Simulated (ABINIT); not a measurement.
System: HfC, space group Fm-3m (No. 225).

Input of the run:
```
# Datasets: one volume each
ndtset 7
getwfk -1
scalecart1 3*0.9795861087
scalecart2 3*0.9864848297
scalecart3 3*0.9932883884
scalecart4 3*1.0000000000
scalecart5 3*1.0066227096
scalecart6 3*1.0131594038
scalecart7 3*1.0196128224

# Pseudopotentials
pp_dirpath "./"
pseudos "Hf.GGA_PBE-JTH.xml, C.GGA_PBE-JTH.xml"

# Structure
acell 6.2135074315 6.2135074315 6.2135074315
rprim
     0.0000000000     0.7071067812     0.7071067812
     0.7071067812     0.0000000000     0.7071067812
     0.7071067812     0.7071067812     0.0000000000
ntypat 2
znucl 72 6
natom 2
typat 1 2
xred
     0.5000000000     0.5000000000     0.5000000000
     0.0000000000     0.0000000000     0.0000000000

# Plane-wave basis
ecut 19.0
pawecutdg 38.0

# k points
kptopt 1
ngkpt 10 10 10
nshiftk 1
shiftk 0.0 0.0 0.0

# Exchange and correlation
ixc 27

# Bands and occupations
nband 12
occopt 3
tsmear 0.00183747

# SCF cycle
nstep 100
tolvrs 1.0e-9

# Output
iomode 3
prtwf 1
prtden 0
prteig 0
prtebands 0
```

Launched with:
```bash
abinit run.abi > log 2>&1
```

How it was computed, with ABINIT 10.8.3: plane-wave DFT, no spin polarisation; energies at scaled volumes of the given cell, shape and fractions fixed, counted from the fit's minimum, third-order Birch-Murnaghan fit. Level: HCTH407.

- k mesh: 10×10×10
- occupations: Fermi–Dirac
- smearing width: 0.05 eV
- potentials: JTH PAW PBE v2.0
- wave cutoff: 517 eV
- program settings: ecut fine grid 1034.03 eV

What does the calculation give for the energy and pressure against volume? The volume takes the values 11.81, 12.07, 12.32, 12.57, 12.82, 13.07, 13.32 Å³/atom.

A third-order Birch–Murnaghan fit gives V0 = 12.29 Å³/atom, B0 = 233 GPa and B′ = 3.6. The energy is 14.36 meV/atom at volume 11.81 Å³/atom and 55.66 meV/atom at 13.32 Å³/atom; the lowest computed point is at volume 12.32 Å³/atom (−0.01 meV/atom). The pressure falls from 9.83 GPa at volume 11.81 Å³/atom to −16.15 GPa at 13.32 Å³/atom, and changes sign near 12.28 Å³/atom.

| volume (Å³/atom) | energy (meV/atom) | pressure (GPa) |
| --- | --- | --- |
| 11.81 | 14.36 | 9.83 |
| 12.07 | 3.09 | 4.33 |
| 12.32 | −0.01 | −0.64 |
| 12.57 | 4.39 | −5.12 |
| 12.82 | 15.67 | −9.20 |
| 13.07 | 32.49 | −12.87 |
| 13.32 | 55.66 | −16.15 |

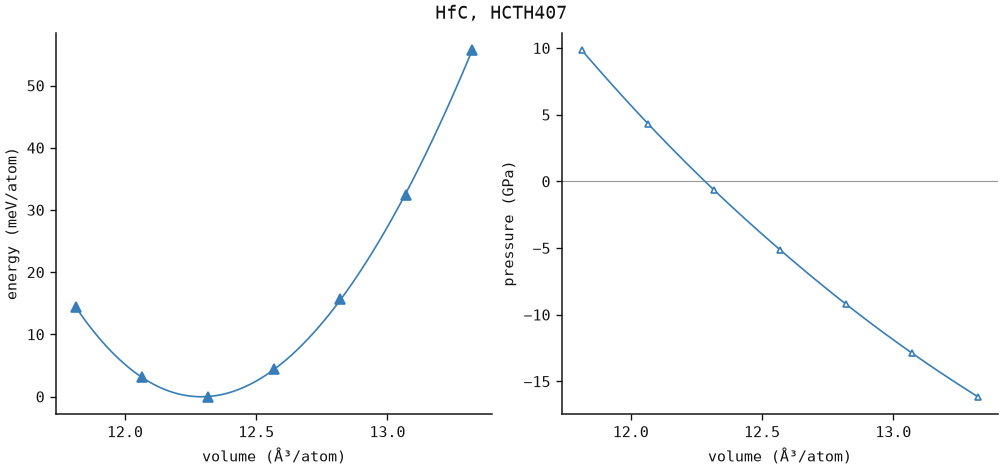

Keep in mind: pressures at fixed basis lie under the slope of the energies.

The HCTH407 equation of state behind this (2 atoms in its input) needed 70 s on one thread of Intel Xeon 6975P-C (Granite Rapids). The host was shared with other jobs, which can slow a run.
